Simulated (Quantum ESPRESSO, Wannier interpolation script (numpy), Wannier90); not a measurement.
# Ti: spin Hall conductivity from Wannier functions, part 2 of 2

Wanted: a Wannier model of Ti with spin–orbit coupling and its spin Hall conductivity.

Quantum ESPRESSO and Wannier90; PBE, plane waves, spinors with spin–orbit coupling; Wannier interpolation.

So far. Step 2 (Self-consistent run): The run, held to time reversal, converged; its Fermi energy lies at 13.18 eV on this program's zero.

## Step 7: Check of the interpolation

Level of this step: PBE plane-wave DFT on spinors with spin-orbit coupling, PseudoDojo norm-conserving fully relativistic potentials; Wannier interpolation (Wannier90).

Before any sum the model is held against the path.

w.win reads:

```
(the same file with)
geninterp = true
```

Run with:

```bash
$ OMP_NUM_THREADS=1 postw90.x w > geninterp.out
```

The log of the run:

```text
[excerpt: banners, tables of k-points and intermediate centres left out]
                                    SYSTEM
                                    ------
                              Lattice Vectors (Ang)
                    a_1     2.950000   0.000000   0.000000
                    a_2    -1.475000   2.554775   0.000000
                    a_3     0.000000   0.000000   4.680000
                   Unit Cell Volume:      35.27122  (Ang^3)
                        Reciprocal-Space Vectors (Ang^-1)
                    b_1     2.129893   1.229694  -0.000000
                    b_2     0.000000   2.459389   0.000000
                    b_3     0.000000  -0.000000   1.342561
 *----------------------------------------------------------------------------*
 |   Site       Fractional Coordinate          Cartesian Coordinate (Ang)     |
 +----------------------------------------------------------------------------+
 | ti   1   0.33333   0.66667   0.25000   |   -0.00000   1.70318   1.17000    |
 | ti   2   0.66667   0.33333   0.75000   |    1.47500   0.85159   3.51000    |
 *----------------------------------------------------------------------------*
 *-------------------------------- POSTW90 -----------------------------------*
 |  Number of Wannier Functions               :                36             |
 |  Number of electrons per state             :                 1             |
 |  Scissor shift applied to conduction bands :             0.000             |
 |  Number of valence bands                   :       not defined             |
 |  Fermi energy (eV)                         :             0.000             |
 |  Output verbosity (1=low, 5=high)          :                 1             |
 |  Timing Level (1=low, 5=high)              :                 1             |
[... cut ...]
 *----------------------------------------------------------------------------*
 *----------------------------------------------------------------------------*
 *------------------------Generic Band Interpolation--------------------------*
 |  Compute Properties at given k-points      :                 T             |
 |  Calculate band gradients                  :                 F             |
 |  Write data into a single file             :                 T             |
 *----------------------------------------------------------------------------*
 *---------------------------------- K-MESH ----------------------------------*
 +----------------------------------------------------------------------------+
 |                    Distance to Nearest-Neighbour Shells                    |
 |                    ------------------------------------                    |
 |          Shell             Distance (Ang^-1)          Multiplicity         |
 |          -----             -----------------          ------------         |
 +----------------------------------------------------------------------------+
 | The b-vectors are chosen automatically                                     |
 | The following shells are used:                       1,  2                 |
 +----------------------------------------------------------------------------+
 |                        Shell   # Nearest-Neighbours                        |
 |                        -----   --------------------                        |
 |                          1               2                                 |
 |                          2               6                                 |
 +----------------------------------------------------------------------------+
 | Completeness relation is fully satisfied [Eq. (B1), PRB 56, 12847 (1997)]  |
 +----------------------------------------------------------------------------+
 |                  b_k Vectors (Ang^-1) and Weights (Ang^2)                  |
 |                  ----------------------------------------                  |
 |            No.         b_k(x)      b_k(y)      b_k(z)        w_b           |
 |            ---        --------------------------------     --------        |
 +----------------------------------------------------------------------------+
 |                           b_k Directions (Ang^-1)                          |
 |                           -----------------------                          |
 |            No.           x           y           z                         |
 |            ---        --------------------------------                     |
 +----------------------------------------------------------------------------+
 Reading restart information from file w.chk :
 written on   at 21:51:59 ... done
 *---------------------------------------------------------------------------*
 |                      Generic Band Interpolation routines                  |
 *---------------------------------------------------------------------------*
 |                                All done.                                  |
 *---------------------------------------------------------------------------*
 *===========================================================================*
 *===========================================================================*
 All done: postw90 exiting
```

Wannier model against the run's bands. The electronic bands at the labelled points (eV, zero at the Fermi level; # counts the bands kept):

| point | #5 | #6 | #7 | #8 | #9 | #10 | #11 | #12 |
| --- | --- | --- | --- | --- | --- | --- | --- | --- |
| Γ | 0.69 | 0.69 | 0.75 | 0.75 | 0.79 | 0.79 | 0.86 | 0.86 |
| M | -1.82 | -1.82 | -0.70 | -0.70 | 0.48 | 0.48 | 0.59 | 0.59 |
| K | -1.38 | -1.38 | -1.33 | -1.33 | 0.21 | 0.21 | 0.23 | 0.23 |
| Γ | 0.69 | 0.69 | 0.75 | 0.75 | 0.79 | 0.79 | 0.86 | 0.86 |
| A | 0.03 | 0.03 | 0.03 | 0.03 | 0.66 | 0.66 | 0.66 | 0.66 |
| L | -0.80 | -0.80 | -0.80 | -0.80 | 1.30 | 1.30 | 1.30 | 1.30 |

The same for DFT:

| point | #5 | #6 | #7 | #8 | #9 | #10 | #11 | #12 |
| --- | --- | --- | --- | --- | --- | --- | --- | --- |
| Γ | 0.69 | 0.69 | 0.75 | 0.75 | 0.79 | 0.79 | 0.86 | 0.86 |
| M | -1.82 | -1.82 | -0.65 | -0.65 | 0.48 | 0.48 | 0.60 | 0.60 |
| K | -1.37 | -1.37 | -1.29 | -1.29 | 0.21 | 0.21 | 0.22 | 0.22 |
| Γ | 0.69 | 0.69 | 0.75 | 0.75 | 0.79 | 0.79 | 0.86 | 0.86 |
| A | 0.07 | 0.07 | 0.07 | 0.07 | 0.67 | 0.67 | 0.67 | 0.67 |
| L | -0.81 | -0.81 | -0.81 | -0.81 | 1.27 | 1.27 | 1.27 | 1.27 |

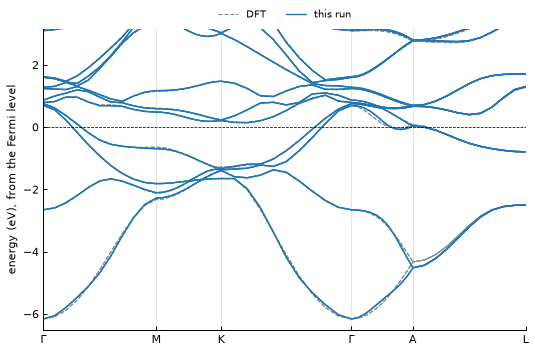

Electronic bands along the path; dashed: DFT.

Read from the output:

```
miss along the path near the Fermi energy, r.m.s.  : 0.0165 eV
miss along the path near the Fermi energy, largest : 0.1201 eV
```

## Step 8: Interpolation on dense meshes

The spin Berry curvature peaks sharply where spin–orbit coupling splits states near the Fermi energy, so the sum is repeated on finer meshes, and a temperature smooths the occupation step.

A script takes Wannier90's subspace and gauge as they are, with no iterations of its own, and reads the exact spin matrices. Pairs of states closer than 0.02 eV are damped in the spin and orbital sums (the key broadening serves the optics alone). Meshes are rounded to multiples of the Wannier mesh, and the results are averaged over the point group, which imposes its zeros and equalities. 

berry.in reads:

```
seed = w
model = wannier90
reduce_mesh = true
fermi_energy = 13.17951
temperature = 300
threads = 4
electrons = 8
meshes = 30 30 18  65 65 39  95 95 57
outer_window = 6.82 50.72
frozen_window = 6.82 16.18
broadening = 0.05
```

Run with:

```bash
$ python berry.py berry.in
```

The log of the run:

```text
Wannier interpolation of Berry-phase quantities

 bands 74, functions 36, k-points 75 (5 5 3), neighbours 8
 states in the outer window: 64 to 72; frozen: 14 to 20
 subspace: Omega_I = 29.6505 A^2 [...]; least singular value of the projections 1.41e-01; [...]; share on the trial orbitals 0.9935
 total spread 51.0142 A^2
   n      centre (A)                     spread (A^2)
   1    0.0000    1.7032    1.1700     2.1262
   2    0.0000    1.7032    1.1700     2.1262
   3    0.0000    1.7032    1.1700     2.2639
   4    0.0000    1.7032    1.1700     2.2639
   5    0.0000    1.7179    1.1700     2.1712
   6    0.0000    1.7179    1.1700     2.1712
[...]
sums are averaged over 48 operations of the point group (24 with time reversal)
 Fermi level of the model for 8 electrons at 300 K: 13.1913 eV (+12 meV from the typed one)
 model ready after 8 s

 anomalous Hall conductivity at the Fermi level (S/cm)
   mesh            T = 0: yz          zx          xy    |  T: yz          zx          xy       seconds   points summed
   30   30   18          0.0         0.0         0.0  |         0.0         0.0         0.0      13.1     16200
   65   65   39          0.0         0.0         0.0  |         0.0         0.0         0.0       9.1     11025
   95   95   57          0.0         0.0         0.0  |         0.0         0.0         0.0      25.1     30000
 mesh 30 30 18: spin Hall z:xy x:yz y:zx     -31.8     -20.2     -15.2; orbital    3166.4    4644.5    3672.3; Nernst   0.000   0.000   0.000
 mesh 65 65 39: spin Hall z:xy x:yz y:zx     -31.7     -19.6     -15.2; orbital    3166.4    4644.0    3662.0; Nernst   0.000   0.000   0.000
 mesh 95 95 57: spin Hall z:xy x:yz y:zx     -31.9     -19.7     -15.3; orbital    3166.2    4644.1    3665.3; Nernst   0.000   0.000   0.000
 largest part removed by the averaging on the shifted mesh 30 30 18 (noise of model and mesh): ahc 0, shc 0, ohc 7

 at the Fermi level, T = 300 K: states below 8.000, density of states 1.924 /eV a cell
[...]
plasma energies xx yy zz (eV):    3.741    3.741    3.830
[...]
spin Hall conductivity ((hbar/e) S/cm); rows current, columns field
   x         0.0        0.0        0.0
             0.0        0.0      -19.7
             0.0       15.3        0.0
   y         0.0        0.0       19.7
             0.0        0.0        0.0
           -15.3        0.0        0.0
   z         0.0      -31.9        0.0
            31.9        0.0        0.0
             0.0        0.0        0.0
 orbital (atom-centred) Hall conductivity ((hbar/e) S/cm); rows current, columns field
   x         0.0        0.0        0.0
             0.0        0.0     4644.1
             0.0    -3665.3        0.0
   y         0.0        0.0    -4644.1
             0.0        0.0        0.0
          3665.3        0.0        0.0
   z         0.0     3166.2        0.0
         -3166.2        0.0        0.0
             0.0        0.0        0.0
[...]
done after 56 s
```

Elapsed: 56 s, on 4 threads; peak memory 0.45 GiB.

The model follows the run's bands within 1.5 eV of the Fermi energy to 16 meV r.m.s. and 120 meV at worst, inside the 50 and 400 meV that were set as limits.

On the meshes from coarse to fine the spin Hall component z:xy at 300 K reads -32, -32 and -32 (hbar/e) S/cm. The last step changes it by under 1 %, so at the Fermi energy the sum has settled for this model.

T = 300 K, mesh [95, 95, 57]. Spin Hall conductivity against shift of the Fermi energy, zero at the neutral filling; values in (hbar/e) S/cm:

| shift of the Fermi energy (eV) | z:xy | x:yz | y:zx |
| --- | --- | --- | --- |
| -1.4 | 166 | 73.8 | 73.4 |
| -1.2 | 103 | 41.5 | 41.8 |
| -1.0 | -8.2 | 51 | 50.8 |
| -0.8 | 4.3 | 7.5 | 6.5 |
| -0.6 | 17.7 | -2.20 | -2.80 |
| -0.4 | -8.4 | 0 | 0 |
| -0.2 | -103 | -10.4 | -10.8 |
| 0.0 | -31.9 | -19.7 | -15.3 |
| 0.2 | 121 | -39.6 | -30.5 |
| 0.4 | -23.7 | -86.4 | -86.5 |
| 0.6 | -329 | -188 | -199 |
| 0.8 | -137 | -389 | -397 |
| 1.0 | -41.2 | -118 | -146 |
| 1.2 | -199 | -151 | -169 |
| 1.4 | -73.0 | -271 | -270 |

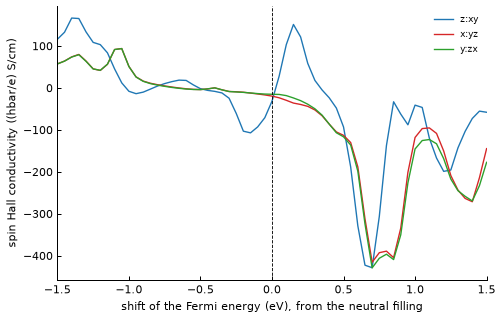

Spin Hall conductivity, plotted against shift of the Fermi energy.

Lorentzian half width 0.05 eV; sound only where both levels lie in the frozen window. Table of interband conductivity by photon energy:

| photon energy (eV) | Re xx = Re yy (S/cm) | Re zz (S/cm) |
| --- | --- | --- |
| 0.000 | 731 | 826 |
| 0.500 | 1764 | 6904 |
| 1.000 | 5543 | 5293 |
| 1.500 | 7161 | 12003 |
| 2.000 | 8222 | 5268 |
| 2.500 | 6693 | 5864 |
| 3.000 | 6352 | 7801 |
| 3.500 | 7458 | 7822 |
| 4.000 | 8310 | 7501 |
| 4.500 | 3750 | 4322 |
| 5.000 | 2221 | 2619 |
| 5.500 | 1772 | 2056 |
| 6.000 | 1945 | 2425 |

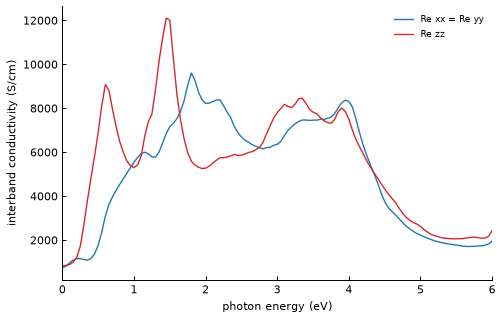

Interband conductivity against photon energy.

## Step 9: Spin Hall conductivity by postw90

postw90 gives one component by its own formula, as a check of size and sign.

w.win reads:

```
(the same file with)
berry = true
berry_task = shc
shc_method = qiao
berry_kmesh = 20 20 12
shc_alpha = 1
shc_beta = 2
shc_gamma = 3
kubo_adpt_smr = false
kubo_smr_fixed_en_width = 0.1
fermi_energy_min = 12.1795
fermi_energy_max = 14.1795
fermi_energy_step = 0.1
```

Run with:

```bash
$ OMP_NUM_THREADS=1 mpirun -n 4 postw90.x w > shc.out
```

The log of the run:

```text
[excerpt: banners, tables of k-points and intermediate centres left out]
                                    SYSTEM
                                    ------
                              Lattice Vectors (Ang)
                    a_1     2.950000   0.000000   0.000000
                    a_2    -1.475000   2.554775   0.000000
                    a_3     0.000000   0.000000   4.680000
                   Unit Cell Volume:      35.27122  (Ang^3)
                        Reciprocal-Space Vectors (Ang^-1)
                    b_1     2.129893   1.229694  -0.000000
                    b_2     0.000000   2.459389   0.000000
                    b_3     0.000000  -0.000000   1.342561
 *----------------------------------------------------------------------------*
 |   Site       Fractional Coordinate          Cartesian Coordinate (Ang)     |
 +----------------------------------------------------------------------------+
 | ti   1   0.33333   0.66667   0.25000   |   -0.00000   1.70318   1.17000    |
 | ti   2   0.66667   0.33333   0.75000   |    1.47500   0.85159   3.51000    |
 *----------------------------------------------------------------------------*
 *-------------------------------- POSTW90 -----------------------------------*
 |  Number of Wannier Functions               :                36             |
 |  Number of electrons per state             :                 1             |
 |  Scissor shift applied to conduction bands :             0.000             |
 |  Number of valence bands                   :       not defined             |
 |  Fermi energy     :      21 steps from   12.180 to   14.180 eV             |
 |  Output verbosity (1=low, 5=high)          :                 1             |
 |  Timing Level (1=low, 5=high)              :                 1             |
[... cut ...]
 +----------------------------------------------------------------------------+
 | Completeness relation is fully satisfied [Eq. (B1), PRB 56, 12847 (1997)]  |
 +----------------------------------------------------------------------------+
 |                  b_k Vectors (Ang^-1) and Weights (Ang^2)                  |
 |                  ----------------------------------------                  |
 |            No.         b_k(x)      b_k(y)      b_k(z)        w_b           |
 |            ---        --------------------------------     --------        |
 +----------------------------------------------------------------------------+
 |                           b_k Directions (Ang^-1)                          |
 |                           -----------------------                          |
 |            No.           x           y           z                         |
 |            ---        --------------------------------                     |
 +----------------------------------------------------------------------------+
 Reading restart information from file w.chk :
 written on   at 21:51:59 ... done
 Reading overlaps from w.mmn in get_AA_R
 Reading spin matrices from w.spn in get_SS_R : Created
 Reading spin matrices from w.spn in get_SHC_R : Created
 Reading overlaps from w.mmn in get_SHC_R
 Properties calculated in module  b e r r y
   * Spin Hall Conductivity
     Qiao's SHC (Phys.Rev.B 98.214402)
     Fermi energy scan
 Calculation started
 Interpolation grid: 20 20 12
 Using fixed smearing
       fixed smearing width    0.100 eV
 Output data files related to Spin Hall conductivity:
   * w-shc-fermiscan.dat
 All done: postw90 exiting
```

Hardware: 4 MPI ranks.

T = 0 K, mesh [20, 20, 12]. Table of spin Hall conductivity, z:xy by shift of the Fermi energy, zero at the Fermi energy typed for the model:

| shift of the Fermi energy (eV) | spin Hall conductivity, z:xy ((hbar/e) S/cm) |
| --- | --- |
| -1.000 | 33.6 |
| -0.900 | 18.4 |
| -0.800 | 8.3 |
| -0.700 | 3.1 |
| -0.600 | 17.4 |
| -0.500 | 0.8 |
| -0.400 | -1.9 |
| -0.300 | -5.8 |
| -0.200 | -19.3 |
| -0.100 | -42.6 |
| 0.000 | -17.3 |
| 0.100 | 22.6 |
| 0.200 | 56.2 |
| 0.300 | 7.7 |
| 0.400 | -23 |
| 0.500 | -67.4 |
| 0.600 | -208 |
| 0.700 | -347 |
| 0.800 | -75.8 |
| 0.900 | -89.6 |
| 1.000 | -126 |

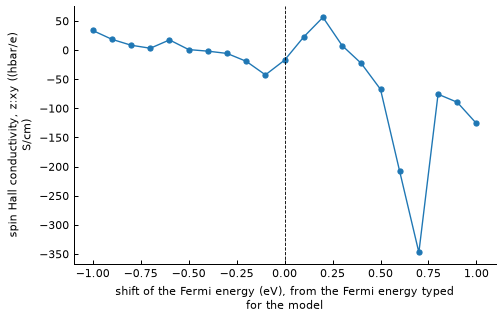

Spin Hall conductivity, z:xy against shift of the Fermi energy.

The scan is centred on the Fermi energy typed for the model. At zero temperature and on this coarse mesh it is a rough check: at zero shift it gives -17.3, and the dense sum at 300 K gave -31.9 for this component. The two also damp close pairs of states differently (0.1 and 0.02 eV), which matters where spin–orbit splittings are that small.

## Step 10: A check by hand

The volume an atom is 17.64 Å³, and its cube root, d = 2.60 Å, serves as a length scale. One conductance quantum over that length gives (e²/h)/d = 3.874×10⁻⁵ S / 2.60×10⁻⁸ cm = 1490 S/cm. The computed -32 (ħ/e) × S/cm is -0.02 of that. For a sample with a resistivity of 50 μΩ cm (σ = 2×10⁴ S/cm, a value assumed for the example) the spin Hall angle, θ = (2e/ħ) σ_s/σ, would be 2 × -32/20000 = -0.32 %; authors who leave out the factor 2 quote half of that.

## Step 11: Summary of results

| Item | Value |
| --- | --- |
| spin Hall conductivity z:xy (spin:current,field) at 300 K | -32 (hbar/e) S/cm |
| Wannier functions | 36, miss along the path 16 meV r.m.s. near the Fermi energy |

**Reading.** The spin Hall conductivity z:xy is -32 (hbar/e) S/cm, a small value. Within ±1.0 eV this spin Hall component is largest in size, about -429, with the Fermi energy shifted by 0.70 eV, and it changes sign in that range; away from zero shift the mesh wasn't checked. Only the intrinsic part is computed; wherever there are carriers, scattering adds side-jump and skew parts of either sign.

[Logs and program files are shortened in this print: banners, set-up blocks, solver, clock and traceback lines can be left out without a mark of their own.]

[Logs are printed without paths, hosts, clocks, repeated set-up lines and the standing remarks that a program may print on its own settings, such as how far it seeks lower states.]

[Hosts, paths, dates, database ids (printed as entryN), source tags and the programs' standing remarks are cut or masked in the printed files.]

[Where a cell is said to come from a database of computed structures, the database is the Materials Project.]

[Lattice constants of own cells that a recipe calls measured were typed without a cited source.]

[This study's Quantum ESPRESSO runs used version 7.5.]
